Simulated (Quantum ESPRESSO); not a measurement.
# The Cl K absorption edge of SrCl₂: what the core hole does

SrCl₂, cubic, space group Fm3̄m (No. 225); a = 6.977 Å. Nearest to the absorbing atom are four Sr at 3.02 Å and six Cl at 3.49 Å. The Cl K edge was computed with PBE in Quantum ESPRESSO's XSpectra, from dipole transitions into the empty bands. Each line is drawn as a Lorentzian of 0.4 eV half width that widens to 1.75 eV at 25 eV.

Both curves are for the same site and scaled to the same mean over the first 20 eV, so a change of the whole doesn't show. Each counts energy from its own lowest empty level, which the hole pulls down as well. On this axis features above it can thus move up, and out of the first few eV.

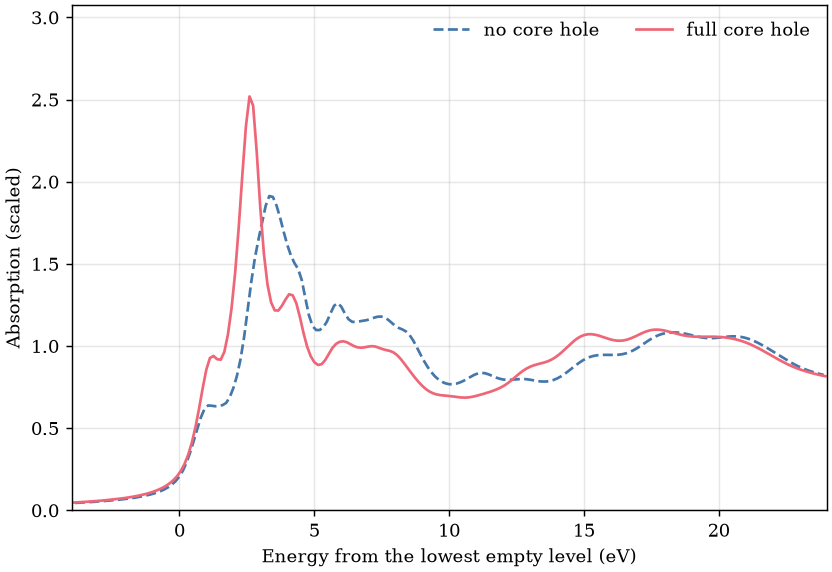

Point by point the curves differ by up to 48 % of the greatest height. A strong maximum moves from 3.4 to 2.6 eV and grows to 1.3 times its height. With holes 7.0 Å apart the shape may not be converged with the size of the cell.

Measured cost of the runs behind these results (PBE, SrCl2, cutoff 51 Ry), all on 4 MPI ranks of Intel Xeon Platinum 8375C at 2.90GHz (Ice Lake), shared host:

| program | run | atoms | k-mesh | core hole | wall time |
| --- | --- | --- | --- | --- | --- |
| Quantum ESPRESSO's pw.x | SCF | 3 | 7×7×7 | – | 7.6 s |
| Quantum ESPRESSO's xspectra.x | absorption spectrum | 3 | 6×6×6 | – | 36 s |
| Quantum ESPRESSO's pw.x | SCF | 12 | 3×3×3 | FCH | 23 s |
| Quantum ESPRESSO's xspectra.x | absorption spectrum | 12 | 4×4×4 | FCH | 1.8 min |

Each time is that of one step. Some steps read the files of earlier runs, which need not all be listed here.

[This study's Quantum ESPRESSO runs used version 7.5.]
